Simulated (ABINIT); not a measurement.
# BaAlSiH: electron bands

BaAlSiH in the trigonal space group P3m1, with a = 4.334 Å and c = 5.263 Å. These bands were computed with LDA in ABINIT (a plane-wave cutoff of 844 eV). Dots are the computed points. Zero is the top of the valence band.

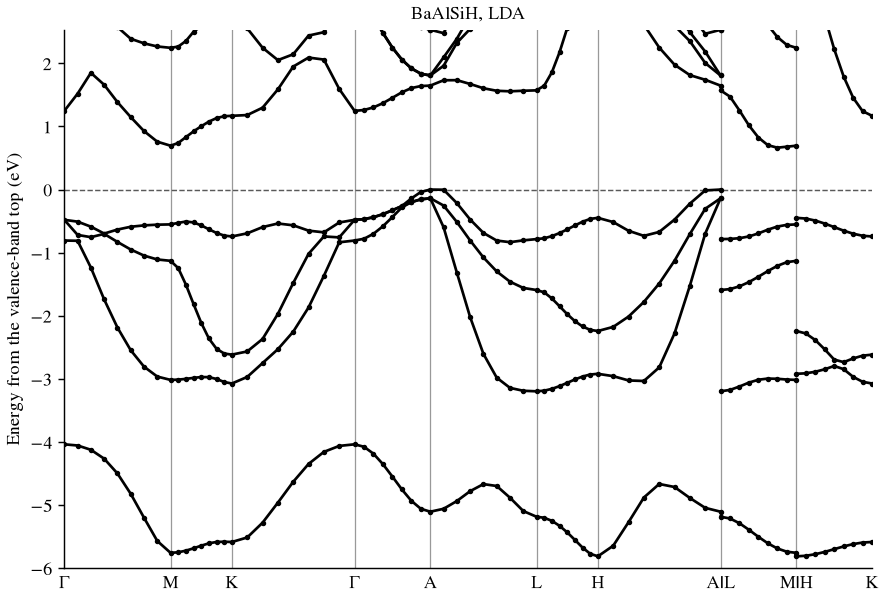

Along this path the valence-band top lies at A and the conduction-band bottom between M and L (about 25 % of the way from M). That makes an indirect gap of 0.66 eV. Vertical transitions start at 1.24 eV, between M and L (about 12 % of the way from M). The top valence bands (3 of them) reach down to −3.2 eV. A gap of 0.8 eV parts them from the next set. Gaps from LDA tend to fall short of measured ones, often by a third or more. Spin–orbit coupling isn't included. The structure is taken as given: this run doesn't tell whether it is the form that the compound takes at room conditions.

| point | highest filled (eV) | lowest empty (eV) | difference (eV) |
| --- | --- | --- | --- |
| Γ | −0.48 | 1.25 | 1.73 |
| M | −0.55 | 0.69 | 1.25 |
| K | −0.74 | 1.17 | 1.91 |
| A | 0.00 | 1.65 | 1.65 |
| L | −0.79 | 1.57 | 2.36 |
| H | −0.45 | 2.89 | 3.33 |

Some of these levels lie outside the frame of the plot.

Measured cost of this study's runs, whether or not they are used above (ABINIT, LDA, BaAlSiH, 4 atoms, cutoff 31 Ha), all on 4 MPI ranks of Intel Xeon Platinum 8488C (Sapphire Rapids), shared host:

| run | k-mesh | wall time |
| --- | --- | --- |
| SCF | 6×6×4 | 17 s |
| bands | – | 29 s |

Each time is that of one step. Some steps read the files of earlier runs, which need not all be listed here.
